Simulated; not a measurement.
# Zn_Si (−1) in a 126-atom cell of Si3N4 (P6_3/m)

Aim: the structure, spin and electronic states of Zn_Si in Si3N4 (P6_3/m) with charge −1. The model is a cell of 126 host atoms with 1 Si taken out and 1 Zn put in.

Main program and level: unnamed code; plane-wave PAW DFT, PBEsol; relaxation and single points of a defect supercell at fixed charge in a uniform background.

## 1. The structure

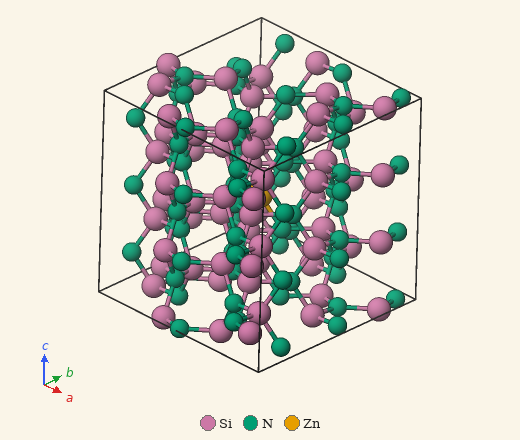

The cell as given, slightly off an axis (silicon pink, nitrogen teal, zinc orange). Some periodic images of atoms are drawn too.

The cell holds 126 atoms: 53 Si, 72 N and 1 Zn. Cell: a = 13.206 Å, b = 13.206 Å, c = 8.731 Å, α = 90.0°, β = 90.0°, γ = 120.0°. It derives from Si3N4 (space group P6_3/m). Nearest the centre at fractional (0.353, 0.473, 0.583): Zn44 at 0.00 Å, N62 at 1.73 Å, N113 at 1.74 Å, N71 at 1.74 Å, N67 at 1.74 Å, Si86 at 2.91 Å, Si2 at 2.91 Å, Si56 at 3.00 Å. The cell carries charge −1.

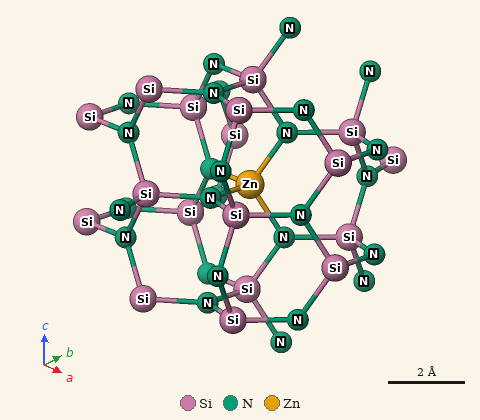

The atoms within 5 Å of the centre.

The host's dielectric constants go in as inputs: (4.29, 4.29, 4.37) for the electrons alone, (8.29, 8.29, 8.25) with the ions, from a response run on this crystal (DFPT, PBEsol) at that run's own cell.

The cell's shortest repeat is 8.7 Å.

The run is spin-polarised, with the moment locked to 1 μB.

## 2. Relaxation, PBEsol

Random displacements of about 0.05 Å break the site symmetry at the start, so that the relaxation can reach a distorted minimum if there is one. Forces are taken at one point at (¼, ¼, ¼). The cell holds 1 electron more than the neutral one, with a uniform background that keeps it neutral on the whole. The electron count is odd, so at least one spin is unpaired; this run locks the moment at 1 μB.

Contents of qm1_M1.relax/input.yaml:

```yaml
crystal:
  lattice:
    - [11.43668588, 6.60297367, 0.0]
    - [-11.43668588, 6.60297367, 0.0]
    - [0.0, 0.0, 2.91025578]
  atoms:
    - { symbol: Si, position: [0.01950046, 0.80655545, 0.75] }
    - { symbol: Si, position: [0.3528338, 0.47322211, 0.75] }
    - { symbol: Si, position: [0.68616713, 0.13988878, 0.75] }
    - { symbol: Si, position: [0.21294502, 0.01950046, 0.25] }
    - { symbol: Si, position: [0.54627835, 0.68616713, 0.25] }
    - { symbol: Si, position: [0.87961168, 0.3528338, 0.25] }
    - { symbol: Si, position: [0.13988878, 0.45372165, 0.25] }
    - { symbol: Si, position: [0.47322211, 0.12038832, 0.25] }
    - { symbol: Si, position: [0.80655545, 0.78705498, 0.25] }
    - { symbol: Si, position: [0.19344455, 0.21294502, 0.75] }
    - { symbol: Si, position: [0.52677789, 0.87961168, 0.75] }
    - { symbol: Si, position: [0.86011122, 0.54627835, 0.75] }
    - { symbol: Si, position: [0.12038832, 0.6471662, 0.75] }
    - { symbol: Si, position: [0.45372165, 0.31383287, 0.75] }
    - { symbol: Si, position: [0.78705498, 0.98049954, 0.75] }
    - { symbol: Si, position: [0.31383287, 0.86011122, 0.25] }
    - { symbol: Si, position: [0.6471662, 0.52677789, 0.25] }
    - { symbol: Si, position: [0.98049954, 0.19344455, 0.25] }
    - { symbol: "N", position: [0.0, 0.66666667, 0.75] }
    - { symbol: "N", position: [0.33333333, 0.33333333, 0.75] }
    - { symbol: "N", position: [0.66666667, 0.0, 0.75] }
    - { symbol: "N", position: [0.0, 0.33333333, 0.25] }
    - { symbol: "N", position: [0.33333333, 0.0, 0.25] }
    - { symbol: "N", position: [0.66666667, 0.66666667, 0.25] }
    - { symbol: "N", position: [0.21345843, 0.45653274, 0.75] }
    - { symbol: "N", position: [0.54679176, 0.12319941, 0.75] }
    - { symbol: "N", position: [0.8801251, 0.78986608, 0.75] }
    - { symbol: "N", position: [0.09025902, 0.8801251, 0.25] }
    - { symbol: "N", position: [0.42359235, 0.54679176, 0.25] }
    - { symbol: "N", position: [0.75692569, 0.21345843, 0.25] }
    - { symbol: "N", position: [0.12319941, 0.57640765, 0.25] }
    - { symbol: "N", position: [0.45653274, 0.24307431, 0.25] }
    - { symbol: "N", position: [0.78986608, 0.90974098, 0.25] }
    - { symbol: "N", position: [0.21013392, 0.09025902, 0.75] }
    - { symbol: "N", position: [0.54346726, 0.75692569, 0.75] }
    - { symbol: "N", position: [0.87680059, 0.42359235, 0.75] }
    - { symbol: "N", position: [0.1198749, 0.21013392, 0.25] }
    - { symbol: "N", position: [0.45320824, 0.87680059, 0.25] }
    - { symbol: "N", position: [0.78654157, 0.54346726, 0.25] }
    - { symbol: "N", position: [0.24307431, 0.78654157, 0.75] }
    - { symbol: "N", position: [0.57640765, 0.45320824, 0.75] }
    - { symbol: "N", position: [0.90974098, 0.1198749, 0.75] }
  supercell: [1, 1, 3]
  defects: [{ substitution: { at: 43, symbol: Zn } }]
total_charge: -1
basis:
  ecutwfc: 420
  xc_grid: 2
hamiltonian:
  xc: pbesol
  pseudopotentials: { kind: paw, paw: { folder: soft_1 }, xc_functional: pbe }
kpoints:
  mp_grid: { grid: [1, 1, 1], shift: [0.25, 0.25, 0.25] }
magnetization:
  spin_polarized: true
  initial_magnetization: 1
  spin_locking: { lock_magnetization: hard }
scf:
  occupations: { method: fixed }
  max_iter: 100
output:
  forces: true
  charged_corrections: { epsilon: [4.29, 4.29, 4.37], static_epsilon: [8.29, 8.29, 8.25] }
relax:
  f_tol: 0.02
  max_steps: 80
  random_displacement: { amplitude: 0.05, seed: 6180 }
checkpoint:
  write: "../qm1_M1.relax.run"
  compress: false
  write_wavefunctions: true
  write_every: 100000
```

Launch:

```bash
dft run input.yaml --threads 4 --pin off --max-ram 15073MiB --backend cpu --events-out ev --progress --plain --runs-dir out
```

Numbers of over 12 decimals in the logs are rounded to 6 here.

The log of the run:

```text
[... repeated set-up lines and file paths are left out, and long positions are rounded to six places ...]
Engine: dft, aarch64-unknown-linux-gnu
Pseudopotentials: kind: paw
Pseudopotential: Si, paw, valence charge 4, recommended cutoff 420 eV (normal), soft_1/Si.paw
Pseudopotential: N, paw, valence charge 5, recommended cutoff 420 eV (normal), soft_1/N.paw
Pseudopotential: Zn, paw, valence charge 12, recommended cutoff 420 eV (normal), soft_1/Zn.paw
Functional definition: PBEsol
  exchange = pbesol_x
  correlation = pbesol_c
Crystal: 126 atoms, lattice volume = 1318.628 Å³
Basis set: ecut = 420 eV, 25805 PW (Γ), exchange–correlation on 180×180×120 points (8 copies of the dense FFT grid, shifted against one another)
Bands: 419, of which v1, the nominal top of the filled ones, is band 293 counted from 1 (292 counted from 0)
Symmetry: 1 space group operations
k-points: 1
Non-local potential: Si, projectors of the file, l = 0: 2, l = 1: 2, l = 2: 1
Non-local potential: N, projectors of the file, l = 0: 2, l = 1: 2, l = 2: 1
Non-local potential: Zn, projectors of the file, l = 0: 2, l = 1: 2, l = 2: 3, l = 3: 1
PAW form: soft (Blöchl's): semilocal exchange-correlation on the pseudo side does not see the compensation charge
PAW frozen core: Si, regenerated for the run's functional, and the local potential with it (the file was generated under x = pbe(κ = 0.804, μ = 0.219515), c = pbe(β = 0.066725))
PAW frozen core: N, regenerated for the run's functional, and the local potential with it (the file was generated under x = pbe(κ = 0.804, μ = 0.219515), c = pbe(β = 0.066725))
PAW frozen core: Zn, regenerated for the run's functional, and the local potential with it (the file was generated under x = pbe(κ = 0.804, μ = 0.219515), c = pbe(β = 0.066725))
PAW one-centre angular grid: Si, 110 points (default); XC on 64 Gauss nodes
PAW one-centre angular grid: N, 110 points (default); XC on 64 Gauss nodes
PAW one-centre angular grid: Zn, 590 points (default); XC on 64 Gauss nodes
Initial density: superposition of atomic densities (chi_scale 0.1, normalization cell, long waves kept (reshape's long-wave potential 0.30 eV rms))
Starting moments: Σ|m| = 1 μB on 126 of 126 sites
Initial wavefunctions: pseudopotential atomic-orbital guess
Functional: x = pbesol(κ = 0.804, μ = 0.123457), c = pbesol(β = 0.046)
SCF iter   1: F=—  HF=-63697.753820 eV  |F-HF|=—  |Δ(HF+E_count)|=         —  Δρ=7.34e-2 (↑7.34e-2 ↓7.28e-2)  dr2=3.08e2  dr2_m=2.13e-2  M=1.000 μB ∫|m|=1.008 μB  β_m=0.30  ethr=3.10e-3  ⟨swp⟩=7.0  Hψ=3338  notcnv=0  defer=242
preconditioner: auto → Resta (q_TF=auto, 2.383 Å⁻¹)  ε∞=3.6  [insulator: Δε(μ)=0.028 eV  Ē_g=15.348 eV  n_scr=282 (ndim 8)  ℏωp=24.7 eV  f_vac=0.011  ε∞_Penn≈3.6]
spin=Collinear: Resta preconditioning applied to the charge; magnetization (m = ρ↑ − ρ↓) channel mixes plain (no charge-response kernel on spin).
SCF iter   2: F=—  HF=-63624.944361 eV  |F-HF|=—  |Δ(HF+E_count)|=    7.28e1  Δρ=3.79e-2 (↑3.76e-2 ↓3.79e-2)  dr2=7.70e1  dr2_m=2.29e-1  M=1.000 μB ∫|m|=1.057 μB  β_m=0.44  ethr=3.10e-3  ⟨swp⟩=4.0  Hψ=1455  notcnv=0  defer=246
SCF iter   3: F=—  HF=-63604.063780 eV  |F-HF|=—  |Δ(HF+E_count)|=    2.09e1  Δρ=1.73e-2 (↑1.48e-2 ↓1.73e-2)  dr2=8.86e0  dr2_m=1.79e-1  M=1.000 μB ∫|m|=1.351 μB  β_m=0.52  ethr=3.10e-3  ⟨swp⟩=3.5  Hψ=1315  notcnv=0  defer=246
SCF iter   4: F=—  HF=-63603.054532 eV  |F-HF|=—  |Δ(HF+E_count)|=    1.01e0  Δρ=1.09e-2 (↑7.51e-3 ↓1.09e-2)  dr2=3.27e0  dr2_m=1.06e-1  M=1.000 μB ∫|m|=1.098 μB  β_m=0.52  ethr=1.51e-3  ⟨swp⟩=4.0  Hψ=1190  notcnv=0  defer=247
SCF iter   5: F=—  HF=-63602.600694 eV  |F-HF|=—  |Δ(HF+E_count)|=   4.54e-1  Δρ=3.14e-3 (↑1.87e-3 ↓3.14e-3)  dr2=2.42e-1  dr2_m=2.38e-2  M=1.000 μB ∫|m|=1.093 μB  β_m=0.52  ethr=5.60e-4  ⟨swp⟩=2.5  Hψ=1304  notcnv=0  defer=248
SCF iter   6: F=—  HF=-63602.608836 eV  |F-HF|=—  |Δ(HF+E_count)|=   8.14e-3  Δρ=2.32e-3 (↑8.71e-4 ↓2.32e-3)  dr2=1.22e-1  dr2_m=1.38e-2  M=1.000 μB ∫|m|=1.088 μB  β_m=0.67  ethr=4.14e-5  ⟨swp⟩=3.0  Hψ=1056  notcnv=0  defer=249
SCF iter   7: F=—  HF=-63602.630446 eV  |F-HF|=—  |Δ(HF+E_count)|=   2.16e-2  Δρ=2.11e-3 (↑5.98e-4 ↓2.11e-3)  dr2=9.05e-2  dr2_m=1.14e-2  M=1.000 μB ∫|m|=1.087 μB  β_m=0.56  ethr=2.08e-5  ⟨swp⟩=3.0  Hψ=1054  notcnv=0  defer=249
SCF iter   8: F=—  HF=-63602.628293 eV  |F-HF|=—  |Δ(HF+E_count)|=   2.15e-3  Δρ=1.41e-3 (↑2.76e-4 ↓1.41e-3)  dr2=3.63e-2  dr2_m=5.59e-3  M=1.000 μB ∫|m|=1.083 μB  β_m=0.55  ethr=1.55e-5  ⟨swp⟩=2.5  Hψ=1085  notcnv=0  defer=249
SCF iter   9: F=—  HF=-63602.628577 eV  |F-HF|=—  |Δ(HF+E_count)|=   2.84e-4  Δρ=6.72e-4 (↑1.16e-4 ↓6.72e-4)  dr2=9.54e-3  dr2_m=1.30e-3  M=1.000 μB ∫|m|=1.083 μB  β_m=0.76  ethr=6.21e-6  ⟨swp⟩=2.0  Hψ=950  notcnv=0  defer=249
SCF iter  10: F=—  HF=-63602.629759 eV  |F-HF|=—  |Δ(HF+E_count)|=   1.18e-3  Δρ=4.64e-4 (↑9.70e-5 ↓4.64e-4)  dr2=4.38e-3  dr2_m=5.50e-4  M=1.000 μB ∫|m|=1.084 μB  β_m=0.59  ethr=1.63e-6  ⟨swp⟩=2.5  Hψ=1046  notcnv=0  defer=249
SCF iter  11: F=—  HF=-63602.629504 eV  |F-HF|=—  |Δ(HF+E_count)|=   2.55e-4  Δρ=2.27e-4 (↑4.24e-5 ↓2.27e-4)  dr2=9.82e-4  dr2_m=1.43e-4  M=1.000 μB ∫|m|=1.084 μB  β_m=0.74  ethr=7.49e-7  ⟨swp⟩=2.0  Hψ=1041  notcnv=0  defer=249
SCF iter  12: F=—  HF=-63602.629552 eV  |F-HF|=—  |Δ(HF+E_count)|=   4.78e-5  Δρ=9.05e-5 (↑2.45e-5 ↓9.05e-5)  dr2=1.88e-4  dr2_m=1.97e-5  M=1.000 μB ∫|m|=1.083 μB  β_m=0.66  ethr=1.68e-7  ⟨swp⟩=2.0  Hψ=1040  notcnv=0  defer=249
SCF iter  13: F=—  HF=-63602.629568 eV  |F-HF|=—  |Δ(HF+E_count)|=   1.60e-5  Δρ=3.76e-5 (↑9.65e-6 ↓3.76e-5)  dr2=3.23e-5  dr2_m=3.44e-6  M=1.000 μB ∫|m|=1.083 μB  β_m=0.61  ethr=3.21e-8  ⟨swp⟩=3.0  Hψ=1051  notcnv=0  defer=249
SCF iter  14: F=—  HF=-63602.629574 eV  |F-HF|=—  |Δ(HF+E_count)|=   5.77e-6  Δρ=9.43e-6 (↑6.47e-6 ↓9.43e-6)  dr2=2.45e-6  dr2_m=1.82e-7  M=1.000 μB ∫|m|=1.083 μB  β_m=0.62  ethr=1.71e-9  ⟨swp⟩=5.0  Hψ=2110  notcnv=0
SCF iter  15: F=—  HF=-63602.629575 eV  |F-HF|=—  |Δ(HF+E_count)|=   1.31e-6  Δρ=7.93e-6 (↑2.18e-6 ↓7.93e-6)  dr2=1.36e-6  dr2_m=1.74e-7  M=1.000 μB ∫|m|=1.083 μB  β_m=0.59  ethr=4.18e-10  ⟨swp⟩=3.0  Hψ=1808  notcnv=0
SCF iter  16: F=-63602.629575 eV  HF=-63602.629575 eV  |F-HF|=6.42e-8  |Δ(HF+E_count)|=   2.08e-7  Δρ=2.52e-6 (↑7.39e-7 ↓2.52e-6)  dr2=1.15e-7  dr2_m=1.63e-8  M=1.000 μB ∫|m|=1.083 μB  ethr=2.32e-10  ⟨swp⟩=3.0  Hψ=1498  notcnv=0
SCF 1 converged in 16 iterations: F = -63602.629575 eV  dr2 = 1.15e-7
  greatest PAW one-centre occupation: 0.988 electrons in one spin orbital (limit 2), on the Zn atom at site 43 (counted from 0), in its partial waves of l = 2
[...]
relax step   5: F+E_penalty+E_count = -63609.38272947 eV  Δ(F+E_penalty+E_count) = -1.040e-2 eV  max|allowed force component| = 6.710e-2 eV/Å  Δτ_max = 0.0092 Å  (11 SCF iters, dr2 threshold 1.47e-6 eV, accepted)
relax step   6: F+E_penalty+E_count = -63609.38482357 eV  Δ(F+E_penalty+E_count) = -2.094e-3 eV  max|allowed force component| = 3.142e-2 eV/Å  Δτ_max = 0.0067 Å  (10 SCF iters, dr2 threshold 4.22e-7 eV, accepted)
relax step   7: F+E_penalty+E_count = -63609.38417569 eV  Δ(F+E_penalty+E_count) = +6.479e-4 eV  max|allowed force component| = 1.046e-1 eV/Å  Δτ_max = 0.0096 Å  (11 SCF iters, rejected (line search))
SCF iter   1: F=—  HF=-63609.386626 eV  |F-HF|=—  |Δ(HF+E_count)|=         —  Δρ=9.19e-4 (↑1.84e-4 ↓9.19e-4)  dr2=2.22e-2  dr2_m=2.42e-3  M=1.000 μB ∫|m|=1.076 μB  β_m=0.30  ethr=1.07e-5  ⟨swp⟩=5.0  Hψ=1471  notcnv=0  defer=249
SCF iter   2: F=—  HF=-63609.391150 eV  |F-HF|=—  |Δ(HF+E_count)|=   4.52e-3  Δρ=3.03e-3 (↑2.06e-4 ↓3.03e-3)  dr2=2.53e-1  dr2_m=2.57e-2  M=1.000 μB ∫|m|=1.081 μB  β_m=0.19  ethr=3.80e-6  ⟨swp⟩=2.0  Hψ=1305  notcnv=0  defer=249  recentre
SCF iter   3: F=—  HF=-63609.385934 eV  |F-HF|=—  |Δ(HF+E_count)|=   5.22e-3  Δρ=2.84e-4 (↑1.41e-4 ↓2.84e-4)  dr2=2.14e-3  dr2_m=2.18e-4  M=1.000 μB ∫|m|=1.074 μB  β_m=0.28  ethr=3.80e-6  ⟨swp⟩=2.0  Hψ=1044  notcnv=0  defer=245
SCF iter   4: F=—  HF=-63609.385759 eV  |F-HF|=—  |Δ(HF+E_count)|=   1.75e-4  Δρ=1.94e-4 (↑5.97e-5 ↓1.94e-4)  dr2=1.13e-3  dr2_m=8.86e-5  M=1.000 μB ∫|m|=1.074 μB  β_m=0.30  ethr=3.67e-7  ⟨swp⟩=2.0  Hψ=1040  notcnv=0  defer=244
SCF iter   5: F=—  HF=-63609.385699 eV  |F-HF|=—  |Δ(HF+E_count)|=   6.04e-5  Δρ=1.18e-4 (↑2.44e-5 ↓1.18e-4)  dr2=3.93e-4  dr2_m=3.58e-5  M=1.000 μB ∫|m|=1.074 μB  β_m=0.45  ethr=1.93e-7  ⟨swp⟩=1.0  Hψ=594  notcnv=0  defer=244
SCF iter   6: F=—  HF=-63609.385655 eV  |F-HF|=—  |Δ(HF+E_count)|=   4.35e-5  Δρ=3.20e-5 (↑7.15e-6 ↓3.20e-5)  dr2=2.77e-5  dr2_m=2.70e-6  M=1.000 μB ∫|m|=1.074 μB  β_m=0.58  ethr=6.73e-8  ⟨swp⟩=1.5  Hψ=595  notcnv=0  defer=244
SCF iter   7: F=—  HF=-63609.385182 eV  |F-HF|=—  |Δ(HF+E_count)|=   4.73e-4  Δρ=5.08e-6 (↑3.25e-6 ↓5.08e-6)  dr2=9.35e-7  dr2_m=3.14e-8  M=1.000 μB ∫|m|=1.074 μB  β_m=0.51  ethr=4.74e-9  ⟨swp⟩=2.0  Hψ=598  notcnv=0  defer=244
SCF iter   8: F=—  HF=-63609.385182 eV  |F-HF|=—  |Δ(HF+E_count)|=   4.82e-8  Δρ=4.39e-6 (↑1.20e-6 ↓4.39e-6)  dr2=5.88e-7  dr2_m=4.86e-8  M=1.000 μB ∫|m|=1.074 μB  β_m=0.59  ethr=1.60e-10  ⟨swp⟩=2.0  Hψ=1118  notcnv=0  defer=244
SCF iter   9: F=-63609.385182 eV  HF=-63609.385182 eV  |F-HF|=4.73e-10  |Δ(HF+E_count)|=   5.07e-9  Δρ=7.30e-7 (↑5.15e-7 ↓7.30e-7)  dr2=2.45e-8  dr2_m=5.59e-10  M=1.000 μB ∫|m|=1.074 μB  ethr=1.71e-11  ⟨swp⟩=2.0  Hψ=2026  notcnv=0
SCF 8 converged in 9 iterations: F = -63609.385182 eV  dr2 = 2.45e-8
relax step   8: F+E_penalty+E_count = -63609.38518210 eV  Δ(F+E_penalty+E_count) = -3.585e-4 eV  max|allowed force component| = 8.187e-3 eV/Å  Δτ_max = 0.0047 Å  (9 SCF iters, accepted)
NSCF: frozen V_eff on 1 k-points
the band table was solved once a step of the walk had ended and its energy, with any forces and stress, was formed, with the checks that follow a solve (4406 applications of the Hamiltonian). They found nothing against the state; [...]
SCF converged after 9 iterations
Stability checked in part: among states of this total moment the steps that led to this state did not find it unstable. No probe was made; neither looks for a lower state of another moment (fixed_total_moment; see scf.lower_state_search)
Magnetization: 1.0000 μB (293.0000 up, 292.0000 down)
Absolute magnetization: 1.0762 μB (∫|ρ↑−ρ↓|, with the PAW one-centre terms)
Spin contamination: 0.0016 ħ² per cell (⟨S²⟩ above its minimum at these occupations)
Per-site moments (μB) at R_I (Å): [(-6.9383777391569274e-6, 0.711884), (0.000172425, 0.686255), (2.8726151416438882e-5, 0.711728), [... 123 left out ...]
Free energy (F): -63609.385182 eV
Harris-Foulkes:  -63609.385182 eV  (|F-HF|=4.73e-10)
Internal energy: -63609.385182 eV  (E = F + TS)
E sigma→0 (E₀):  -63609.385182 eV
Fermi energy:    8.149240 (↑ 8.069750, ↓ 8.149240) eV
--- Per-component energies (eV) ---
  E_band       = 526.248948
  E_kinetic    = 12078.490650
  E_local      = -20651.071985  (includes V_loc(G=0)·N_el)
  E_nonlocal   = 4479.601466
  E_hartree    = 7393.514516
  E_xc         = -7407.691817
  E_vxc        = -8150.308958  (∫ρ·V_xc dr)
  E_paw        = -37158.970466  (= ΣΔE_a)
  E_vpaw       = -2017.553652  (= ΣTr[D̂ρ^β])
  E_aug_tail   = 0.064385  (compensation charges beyond the density's cutoff)
  E_ewald      = -22347.815119
  E_core_change = 4.493188  (= ΣΔE_core)
  E_smearing   = -0.000000  (= −TS)
  E_closure    = 0.000000  (closes the sum)
  E_deformation_potential = -16.265656  (in the stress; not in F)
  Σ components = -63609.385182   (vs F -63609.385182, Δ=0.00e0)
--- Forces (eV/Å), atoms counted from 1 ---
  atom   1  Si     0.00082608    -0.00092207    -0.00045600
  atom   2  Si     0.00060001    -0.00025742    -0.00464470
  [... 41 atoms left out ...]
  atom  44  Zn    -0.00112655     0.00230603     0.00022114
  [... 7 atoms left out ...]
  atom  52  Si    -0.00185477    -0.00516511     0.00198429
  [... 3 atoms left out ...]
  atom  56  Si     0.00325047     0.00098166     0.00177538
  [... 5 atoms left out ...]
  atom  62  N      0.00013279     0.00552829    -0.00541802
  [... 4 atoms left out ...]
  atom  67  N      0.00585187     0.00138835     0.00198833
  [... 3 atoms left out ...]
  atom  71  N     -0.00689965     0.00742379    -0.00191301
  [... 14 atoms left out ...]
  atom  86  Si    -0.00334975    -0.00156353     0.00352685
  [... 2 atoms left out ...]
  atom  89  Si    -0.00005945    -0.00062168     0.00151402
  [... 23 atoms left out ...]
  atom 113  N      0.00660172     0.00818715     0.00208475
  [... 13 atoms left out ...]
  max |Σ_I F_I| component: 9.40e-5 eV/Å
--- Charged-cell corrections in eV (Makov–Payne, q = -1.000 e, ε = [8.290, 8.290, 8.250]) ---
  F (periodic)     = -63609.385182  (uncorrected; the corrections below are reported, never added to it)
  E_corr1          = +0.218289  (monopole, q²α_M/2ε̄L, of the cell on which ε is isotropic)
  F Makov-Payne    = -63609.166893  (F + E_corr1; no measured alignment; for a localised charge, not one spread in a band: unchecked)
  no potential alignment in this run, which stands beside a crystal: run the host's input off dft write-host-input, and read the two finished runs by dft place-levels (neither reads a slab, a wire or a sheet, whose cell leaves a vacuum)
--- Band table (eV) ---
  k-point 0 ↑: bands = ["-9.8912", "-9.7559", "-9.6157", "-9.2539", [... 411 left out ...] "17.1867", "17.2136", "17.2177", "17.2478"]
  k-point 0 ↓: bands = ["-9.8867", "-9.7528", "-9.6029", "-9.2491", [... 411 left out ...] "17.1919", "17.2194", "17.2230", "17.2521"]
--- Relaxed structure (8 steps of the walk, 7 accepted, 0 SCFs on fresh bases) ---
  F+E_penalty+E_count = -63609.38518210 eV   max|allowed force component| = 8.187e-3 eV/Å
  atoms:
    - { symbol: Si, position: [0.019642, 0.806411, 0.249187] }
    - { symbol: Si, position: [0.353549, 0.476692, 0.250952] }
    [... 41 atoms left out ...]
    - { symbol: Zn, position: [0.356632, 0.476157, 0.583307] }
    [... 7 atoms left out ...]
    - { symbol: Si, position: [0.191157, 0.208134, 0.583366] }
    [... 3 atoms left out ...]
    - { symbol: Si, position: [0.456233, 0.312471, 0.583460] }
    [... 5 atoms left out ...]
    - { symbol: N, position: [0.331523, 0.319658, 0.583293] }
    [... 4 atoms left out ...]
    - { symbol: N, position: [0.200516, 0.452016, 0.583264] }
    [... 3 atoms left out ...]
    - { symbol: N, position: [0.433260, 0.553730, 0.400095] }
    [... 14 atoms left out ...]
    - { symbol: Si, position: [0.353561, 0.476610, 0.915740] }
    [... 2 atoms left out ...]
    - { symbol: Si, position: [0.548795, 0.688324, 0.752583] }
    [... 23 atoms left out ...]
    - { symbol: N, position: [0.433080, 0.553827, 0.766584] }
    [... 13 atoms left out ...]
```

Elapsed: 12 min, on 4 threads of Arm Neoverse V1, shared host; peak memory 5.7 GiB.

(Continued in part 2 of 2.)

[Logs are printed without paths, hosts, clocks, repeated set-up lines and the standing remarks that a program may print on its own settings, such as how far it seeks lower states.]

[Hosts, paths, dates, database ids (printed as entryN), source tags and the programs' standing remarks are cut or masked in the printed files.]

[A defect's name tells the site on which it was built; relaxed atoms can leave that site.]

[For some hosts the program warned that the k-mesh of the response run may be too coarse for force constants and the static dielectric constant; such warnings are not shown here.]
